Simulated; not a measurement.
**NaSe (doublet): PBE, r2SCAN, PBE0, B3LYP, r2SCANh, r2SCAN0, wB97M-V, B2PLYP over vertical spin and charge gaps, cc-pVTZ**

Aim: run NaSe (doublet) with these functionals over vertical spin and charge gaps, and hold them against the top wave-function level at the same points.

The runs use an electronic-structure code, Gaussian basis; cc-pVTZ, all electrons in the functionals, frozen cores in the correlation of double hybrids and RPA.

The runs, in order: PBE, r2SCAN, PBE0, B3LYP, r2SCANh, r2SCAN0, wB97M-V, B2PLYP, at charge 0, doublet; charge 0, quartet; charge 1, singlet; charge 1, triplet (not every functional at every point).

21 further runs of the same task are left out: 10 for a known fault of the program, 5 that didn't finish, 6 set aside as unsound or not needed. Runs told in other sessions of the task aren't counted.

### Step 1. The geometry

The geometry is a PBE0/def2-TZVP stationary point (not a proven minimum). No spin-orbit coupling is included. The filled d shell of Se may be among the frozen orbitals whatever the setting's name suggests.

2 atoms, charge 0, spin multiplicity 2.

Atoms are counted from 1 here; the program's logs count them from 0.

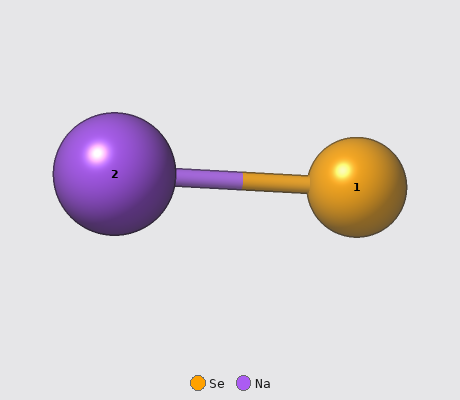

The structure; selenium orange, sodium purple; atoms are numbered from 1 in the order of the file.

Coordinates:

```xyz
2
NaSe
Se    0.0000    0.0000    0.0000
Na    0.0000    0.0000    2.6040
```

No dispersion term is added; wB97M-V holds VV10 nonlocal correlation. B3LYP takes the VWN-RPA correlation.

The geometry shown and the zero of energy belong to the point charge 0, doublet. The yardstick, UCCSDT(Q), and other wave-function levels (R restricted, U unrestricted, valence and pair active spaces) come from earlier runs.

### Step 2. PBE, charge 0, doublet

in.yaml

```yaml
crystal:
  periodic: [false, false, false]
  atoms:
    - {symbol: Se, position_ang: [0.000000, 0.000000, 0.000000]}
    - {symbol: Na, position_ang: [0.000000, 0.000000, 2.604000]}
basis:
  gaussian: {orbitals: cc-pVTZ}
magnetization: {spin_polarized: true, initial_magnetization: 1}
hamiltonian: {xc: {name: PBE}}
output: {orbitals: {seedname: orbitals}}
```

Launch:

```bash
$ dft run in.yaml --threads 1 --pin off --events-out ev --progress --plain --max-ram 2393MiB
```

Standard output, shortened:

```text
Functional definition: PBE
  name "PBE"
  cite "Perdew, Burke & Ernzerhof, Phys. Rev. Lett. 77, 3865 (1996) doi:10.1103/PhysRevLett.77.3865"
  parent pbe
[...]
644 factors; their error is unknown
[...]
mean field -69754.31339121 eV, -2563.4237359551 hartree, gradient 2.4e-5 eV, S^2 0.754436; 6 other end points of the search recorded, 0 dependent functions left out
reference -69754.31346265 eV, -2563.4237385807 hartree; 23, 22 occupied and 54, 55 virtual orbitals, 644 factors
Total energy: -69754.31346265 eV, -2563.4237385807 hartree
```

It took 8 s on 1 thread of AMD EPYC 7B13, shared host.

From the report: ⟨S²⟩ of the determinant 0.754 (pure doublet: 0.75).

### Step 3. PBE, charge 0, quartet

in.yaml, as its differences from that of step 2:

```diff
@@ -7,3 +7,3 @@
   gaussian: {orbitals: cc-pVTZ}
-magnetization: {spin_polarized: true, initial_magnetization: 1}
+magnetization: {spin_polarized: true, initial_magnetization: 3}
 hamiltonian: {xc: {name: PBE}}
```

Same command.

Standard output, shortened:

```text
Functional definition: PBE
  name "PBE"
  cite "Perdew, Burke & Ernzerhof, Phys. Rev. Lett. 77, 3865 (1996) doi:10.1103/PhysRevLett.77.3865"
  parent pbe
[...]
644 factors; their error is unknown
[...]
mean field -69751.58668768 eV, -2563.3235314487 hartree, gradient 1.4e-5 eV, S^2 3.752639; 5 other end points of the search recorded, 0 dependent functions left out
reference -69751.58673095 eV, -2563.3235330387 hartree; 24, 21 occupied and 53, 56 virtual orbitals, 644 factors
Total energy: -69751.58673095 eV, -2563.3235330387 hartree
```

Run time: 8 s. Hardware: 1 thread of AMD EPYC 7B13, shared host.

From the report: ⟨S²⟩ of the determinant 3.753 (pure quartet: 3.75).

From charge 0, doublet: +62.9 kcal/mol.

### Step 4. PBE, charge 1, singlet

in.yaml, as its differences from that of step 3:

```diff
@@ -7,3 +7,4 @@
   gaussian: {orbitals: cc-pVTZ}
-magnetization: {spin_polarized: true, initial_magnetization: 3}
+total_charge: 1
+magnetization: {spin_polarized: true, initial_magnetization: 0}
 hamiltonian: {xc: {name: PBE}}
```

Same command.

Standard output, shortened:

```text
Functional definition: PBE
  name "PBE"
  cite "Perdew, Burke & Ernzerhof, Phys. Rev. Lett. 77, 3865 (1996) doi:10.1103/PhysRevLett.77.3865"
  parent pbe
[...]
644 factors; their error is unknown
[...]
mean field -69746.65182920 eV, -2563.1421787444 hartree, gradient 1.5e-5 eV, S^2 1.005558; 13 other end points of the search recorded, 0 dependent functions left out
reference -69746.65187219 eV, -2563.1421803243 hartree; 22, 22 occupied and 55, 55 virtual orbitals, 644 factors
Total energy: -69746.65187219 eV, -2563.1421803243 hartree
```

Run time: 19 s. Hardware: 1 thread of AMD EPYC 7B13, shared host.

From the report: ⟨S²⟩ of the determinant 1.006 (pure singlet: 0.00). The determinant of PBE (⟨S²⟩ 1.01) is far from a pure spin state, so its energy mixes those of several spin states; that is harmless only where they are near-degenerate.

From charge 0, doublet: +176.7 kcal/mol.

### Step 5. PBE, charge 1, triplet

in.yaml, as its differences from that of step 4:

```diff
@@ -8,3 +8,3 @@
 total_charge: 1
-magnetization: {spin_polarized: true, initial_magnetization: 0}
+magnetization: {spin_polarized: true, initial_magnetization: 2}
 hamiltonian: {xc: {name: PBE}}
```

Launched as before.

Standard output, shortened:

```text
Functional definition: PBE
  name "PBE"
  cite "Perdew, Burke & Ernzerhof, Phys. Rev. Lett. 77, 3865 (1996) doi:10.1103/PhysRevLett.77.3865"
  parent pbe
[...]
644 factors; their error is unknown
[...]
mean field -69747.03259564 eV, -2563.1561716531 hartree, gradient 3.7e-5 eV, S^2 2.003239; 5 other end points of the search recorded, 0 dependent functions left out
reference -69747.03263981 eV, -2563.1561732764 hartree; 23, 21 occupied and 54, 56 virtual orbitals, 644 factors
Total energy: -69747.03263981 eV, -2563.1561732764 hartree
```

Run time: 6 s. Hardware: 1 thread of AMD EPYC 7B13, shared host.

From the report: ⟨S²⟩ of the determinant 2.003 (pure triplet: 2.00).

From charge 0, doublet: +167.9 kcal/mol.

### Step 6. r2SCAN, charge 0, doublet

in.yaml

```yaml
crystal:
  periodic: [false, false, false]
  atoms:
    - {symbol: Se, position_ang: [0.000000, 0.000000, 0.000000]}
    - {symbol: Na, position_ang: [0.000000, 0.000000, 2.604000]}
basis:
  gaussian: {orbitals: cc-pVTZ}
magnetization: {spin_polarized: true, initial_magnetization: 1}
hamiltonian: {xc: {name: r2SCAN}}
```

Same command.

Standard output, shortened:

```text
Functional definition: r2SCAN
  name "r2SCAN"
  cite "Furness, Kaplan, Ning, Perdew & Sun, J. Phys. Chem. Lett. 11, 8208 (2020) doi:10.1021/acs.jpclett.0c02405"
  cite "Furness, Kaplan, Ning, Perdew & Sun, J. Phys. Chem. Lett. 11, 9248 (2020) doi:10.1021/acs.jpclett.0c03077"
  parent r2scan
[...]
644 factors; their error is unknown
[...]
mean field -69766.21002910 eV, -2563.8609293339 hartree, gradient 3.9e-6 eV, S^2 0.756091; 6 other end points of the search recorded, 0 dependent functions left out
reference -69766.21007234 eV, -2563.8609309229 hartree; 23, 22 occupied and 54, 55 virtual orbitals, 644 factors
Total energy: -69766.21007234 eV, -2563.8609309229 hartree
```

It took 16 s on 1 thread of AMD EPYC 7B13, shared host.

From the report: ⟨S²⟩ of the determinant 0.756 (pure doublet: 0.75).

### Step 7. r2SCAN, charge 0, quartet

in.yaml, as its differences from that of step 6:

```diff
@@ -7,3 +7,4 @@
   gaussian: {orbitals: cc-pVTZ}
-magnetization: {spin_polarized: true, initial_magnetization: 1}
+magnetization: {spin_polarized: true, initial_magnetization: 3}
 hamiltonian: {xc: {name: r2SCAN}}
+output: {forces: true}
```

The command is unchanged.

Standard output, shortened:

```text
Functional definition: r2SCAN
  name "r2SCAN"
  cite "Furness, Kaplan, Ning, Perdew & Sun, J. Phys. Chem. Lett. 11, 8208 (2020) doi:10.1021/acs.jpclett.0c02405"
  cite "Furness, Kaplan, Ning, Perdew & Sun, J. Phys. Chem. Lett. 11, 9248 (2020) doi:10.1021/acs.jpclett.0c03077"
  parent r2scan
[...]
644 factors; their error is unknown
[...]
mean field -69763.40692728 eV, -2563.7579172420 hartree, gradient 1.5e-5 eV, S^2 3.755154; 4 other end points of the search recorded, 0 dependent functions left out
[...]
reference -69763.40695893 eV, -2563.7579184052 hartree; 24, 21 occupied and 53, 56 virtual orbitals, 644 factors
Total energy: -69763.40695893 eV, -2563.7579184052 hartree
Atom 0 at     0.000000     0.000000     0.000000 Å, force    -0.000000    -0.000000    -1.421644 eV/Å
Atom 1 at     0.000000     0.000000     2.604000 Å, force     0.000000     0.000000     1.421644 eV/Å
Dipole moment:    -0.000000     0.000000    -0.677292 e Å
```

Run time: 18 s. Hardware: 1 thread of AMD EPYC 7B13, shared host.

From the report: ⟨S²⟩ of the determinant 3.755 (pure quartet: 3.75).

From charge 0, doublet: +64.6 kcal/mol.

### Step 8. r2SCAN, charge 1, singlet

in.yaml, as its differences from that of step 7:

```diff
@@ -7,3 +7,4 @@
   gaussian: {orbitals: cc-pVTZ}
-magnetization: {spin_polarized: true, initial_magnetization: 3}
+total_charge: 1
+magnetization: {spin_polarized: true, initial_magnetization: 0}
 hamiltonian: {xc: {name: r2SCAN}}
```

The command is unchanged.

Standard output, shortened:

```text
Functional definition: r2SCAN
  name "r2SCAN"
  cite "Furness, Kaplan, Ning, Perdew & Sun, J. Phys. Chem. Lett. 11, 8208 (2020) doi:10.1021/acs.jpclett.0c02405"
  cite "Furness, Kaplan, Ning, Perdew & Sun, J. Phys. Chem. Lett. 11, 9248 (2020) doi:10.1021/acs.jpclett.0c03077"
  parent r2scan
[...]
644 factors; their error is unknown
[...]
mean field -69758.63608206 eV, -2563.5825919138 hartree, gradient 2.7e-6 eV, S^2 1.011496; 11 other end points of the search recorded, 0 dependent functions left out
[...]
reference -69758.63609658 eV, -2563.5825924475 hartree; 22, 22 occupied and 55, 55 virtual orbitals, 644 factors
Total energy: -69758.63609658 eV, -2563.5825924475 hartree
Atom 0 at     0.000000     0.000000     0.000000 Å, force     0.000000    -0.000000    -1.152822 eV/Å
Atom 1 at     0.000000     0.000000     2.604000 Å, force    -0.000000     0.000000     1.152822 eV/Å
Dipole moment:    -0.000000     0.000000     1.530848 e Å
```

Run time: 44 s. Hardware: 1 thread of AMD EPYC 7B13, shared host.

From the report: ⟨S²⟩ of the determinant 1.011 (pure singlet: 0.00). The determinant of r2SCAN (⟨S²⟩ 1.01) is far from a pure spin state, so its energy mixes those of several spin states; that is harmless only where they are near-degenerate.

From charge 0, doublet: +174.7 kcal/mol.

### Step 9. r2SCAN, charge 1, triplet

in.yaml, as its differences from that of step 8:

```diff
@@ -8,4 +8,3 @@
 total_charge: 1
-magnetization: {spin_polarized: true, initial_magnetization: 0}
+magnetization: {spin_polarized: true, initial_magnetization: 2}
 hamiltonian: {xc: {name: r2SCAN}}
-output: {forces: true}
```

The command is unchanged.

Standard output, shortened:

```text
Functional definition: r2SCAN
  name "r2SCAN"
  cite "Furness, Kaplan, Ning, Perdew & Sun, J. Phys. Chem. Lett. 11, 8208 (2020) doi:10.1021/acs.jpclett.0c02405"
  cite "Furness, Kaplan, Ning, Perdew & Sun, J. Phys. Chem. Lett. 11, 9248 (2020) doi:10.1021/acs.jpclett.0c03077"
  parent r2scan
[...]
644 factors; their error is unknown
[...]
mean field -69759.00176860 eV, -2563.5960306462 hartree, gradient 1.7e-5 eV, S^2 2.005602; 5 other end points of the search recorded, 0 dependent functions left out
reference -69759.00178340 eV, -2563.5960311902 hartree; 23, 21 occupied and 54, 56 virtual orbitals, 644 factors
Total energy: -69759.00178340 eV, -2563.5960311902 hartree
```

Run time: 14 s. Hardware: 1 thread of AMD EPYC 7B13, shared host.

From the report: ⟨S²⟩ of the determinant 2.006 (pure triplet: 2.00).

From charge 0, doublet: +166.2 kcal/mol.

### Step 10. PBE0, charge 0, doublet

in.yaml

```yaml
crystal:
  periodic: [false, false, false]
  atoms:
    - {symbol: Se, position_ang: [0.000000, 0.000000, 0.000000]}
    - {symbol: Na, position_ang: [0.000000, 0.000000, 2.604000]}
basis:
  gaussian: {orbitals: cc-pVTZ}
magnetization: {spin_polarized: true, initial_magnetization: 1}
hamiltonian: {xc: {name: PBE0}}
output: {orbitals: {seedname: orbitals}}
```

The command is unchanged.

Standard output, shortened:

```text
Functional definition: PBE0
  name "PBE0"
  cite "Adamo & Barone, J. Chem. Phys. 110, 6158 (1999) doi:10.1063/1.478522"
  cite "Perdew, Burke & Ernzerhof, Phys. Rev. Lett. 77, 3865 (1996) doi:10.1103/PhysRevLett.77.3865"
  parent pbe
[...]
471 factors; integrals over basis functions are off by at most 1.0e-3 eV
[...]
mean field -69756.85681532 eV, -2563.5172050671 hartree, gradient 6.1e-6 eV, S^2 0.754901; 1 other end points of the search recorded, 0 dependent functions left out
reference -69756.85687071 eV, -2563.5172071027 hartree; 23, 22 occupied and 54, 55 virtual orbitals, 471 factors
Total energy: -69756.85687071 eV, -2563.5172071027 hartree
```

Wall time 4.3 s (1 thread of AMD EPYC 7B13, shared host).

From the report: ⟨S²⟩ of the determinant 0.755 (pure doublet: 0.75).

Orbitals, density, ELF and potential are computed afterwards from the orbital file.

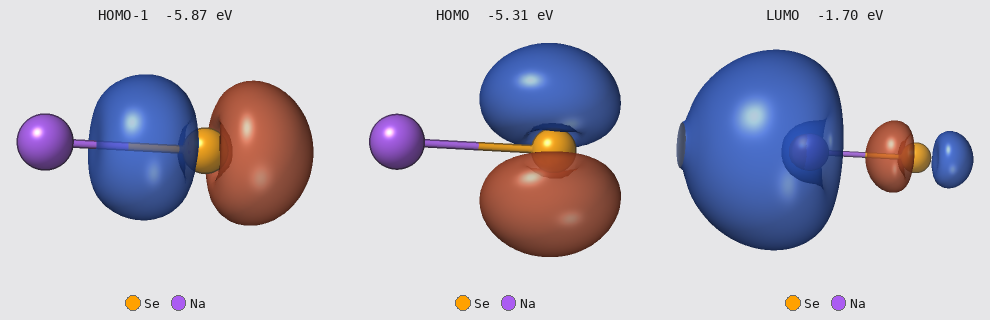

Frontier orbitals at PBE0/cc-pVTZ (alpha spin); each surface holds 70 % of the orbital's density, blue and red mark the sign. The LUMO is diffuse and is cut off by the edge of the grid.

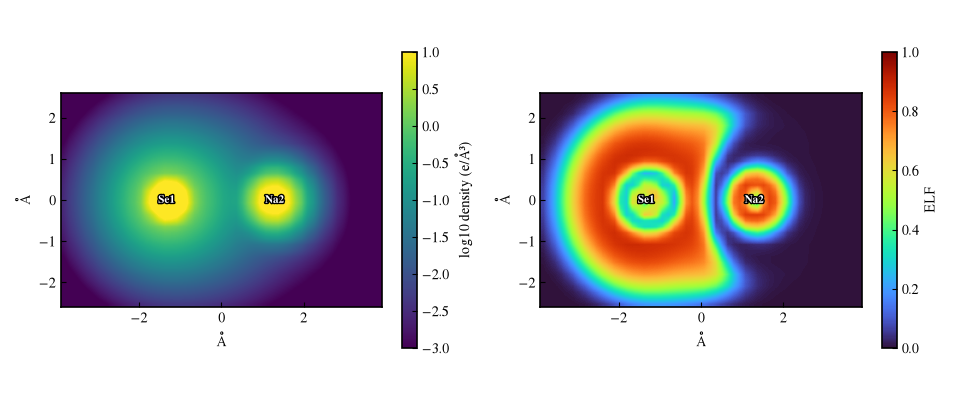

Density (left) and ELF (right) in a plane through or near 2 of the atoms.

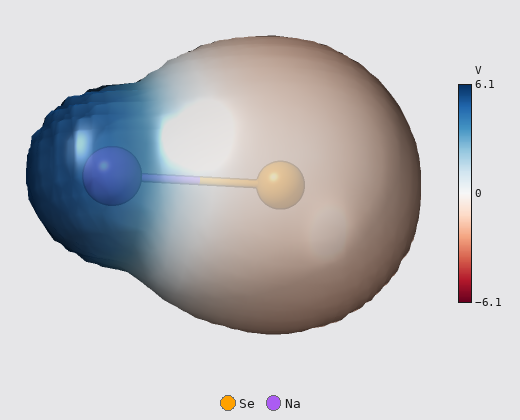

Electrostatic potential on the surface of density 0.002 e/bohr³; red is low, blue high. It runs from -2.01 V near Se1 to 6.10 V near Na2.

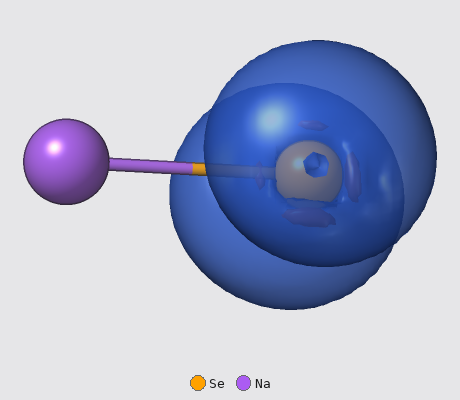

Spin density at ±0.02 e/Å³ (alpha excess blue, beta excess red).

### Step 11. PBE0, charge 0, quartet

in.yaml

```yaml
crystal:
  periodic: [false, false, false]
  atoms:
    - {symbol: Se, position_ang: [0.000000, 0.000000, 0.000000]}
    - {symbol: Na, position_ang: [0.000000, 0.000000, 2.604000]}
basis:
  gaussian: {orbitals: cc-pVTZ}
magnetization: {spin_polarized: true, initial_magnetization: 3}
hamiltonian: {xc: {name: PBE0}}
output: {forces: true, orbitals: {seedname: orbitals}}
```

The command is unchanged.

Standard output, shortened:

```text
Functional definition: PBE0
  name "PBE0"
  cite "Adamo & Barone, J. Chem. Phys. 110, 6158 (1999) doi:10.1063/1.478522"
  cite "Perdew, Burke & Ernzerhof, Phys. Rev. Lett. 77, 3865 (1996) doi:10.1103/PhysRevLett.77.3865"
  parent pbe
[...]
471 factors; integrals over basis functions are off by at most 1.0e-3 eV
[...]
mean field -69754.16977511 eV, -2563.4184581609 hartree, gradient 9.5e-6 eV, S^2 3.753757; 1 other end points of the search recorded, 0 dependent functions left out
[...]
reference -69754.16980750 eV, -2563.4184593513 hartree; 24, 21 occupied and 53, 56 virtual orbitals, 471 factors
Total energy: -69754.16980750 eV, -2563.4184593513 hartree
Atom 0 at     0.000000     0.000000     0.000000 Å, force     0.000000     0.000000    -1.403116 eV/Å
Atom 1 at     0.000000     0.000000     2.604000 Å, force    -0.000000    -0.000000     1.403116 eV/Å
Dipole moment:    -0.000000     0.000000    -0.653532 e Å
```

It took 5.5 s on 1 thread of AMD EPYC 7B13, shared host.

From the report: ⟨S²⟩ of the determinant 3.754 (pure quartet: 3.75).

From charge 0, doublet: +62.0 kcal/mol.

### Step 12. PBE0, charge 1, singlet

in.yaml, as its differences from that of step 11:

```diff
@@ -7,3 +7,4 @@
   gaussian: {orbitals: cc-pVTZ}
-magnetization: {spin_polarized: true, initial_magnetization: 3}
+total_charge: 1
+magnetization: {spin_polarized: true, initial_magnetization: 0}
 hamiltonian: {xc: {name: PBE0}}
```

The command is unchanged.

Standard output, shortened:

```text
Functional definition: PBE0
  name "PBE0"
  cite "Adamo & Barone, J. Chem. Phys. 110, 6158 (1999) doi:10.1063/1.478522"
  cite "Perdew, Burke & Ernzerhof, Phys. Rev. Lett. 77, 3865 (1996) doi:10.1103/PhysRevLett.77.3865"
  parent pbe
[...]
471 factors; integrals over basis functions are off by at most 1.0e-3 eV
[...]
mean field -69749.27408753 eV, -2563.2385449607 hartree, gradient 8.9e-6 eV, S^2 1.008618; 6 other end points of the search recorded, 0 dependent functions left out
[...]
reference -69749.27411780 eV, -2563.2385460732 hartree; 22, 22 occupied and 55, 55 virtual orbitals, 471 factors
Total energy: -69749.27411780 eV, -2563.2385460732 hartree
Atom 0 at     0.000000     0.000000     0.000000 Å, force     0.000000    -0.000000    -1.106519 eV/Å
Atom 1 at     0.000000     0.000000     2.604000 Å, force     0.000000     0.000000     1.106519 eV/Å
Dipole moment:    -0.000000     0.000000     1.512490 e Å
```

It took 11 s on 1 thread of AMD EPYC 7B13, shared host.

From the report: ⟨S²⟩ of the determinant 1.009 (pure singlet: 0.00). The determinant of PBE0 (⟨S²⟩ 1.01) is far from a pure spin state, so its energy mixes those of several spin states; that is harmless only where they are near-degenerate.

From charge 0, doublet: +174.9 kcal/mol.

(Part 1 of 3 ends here.)
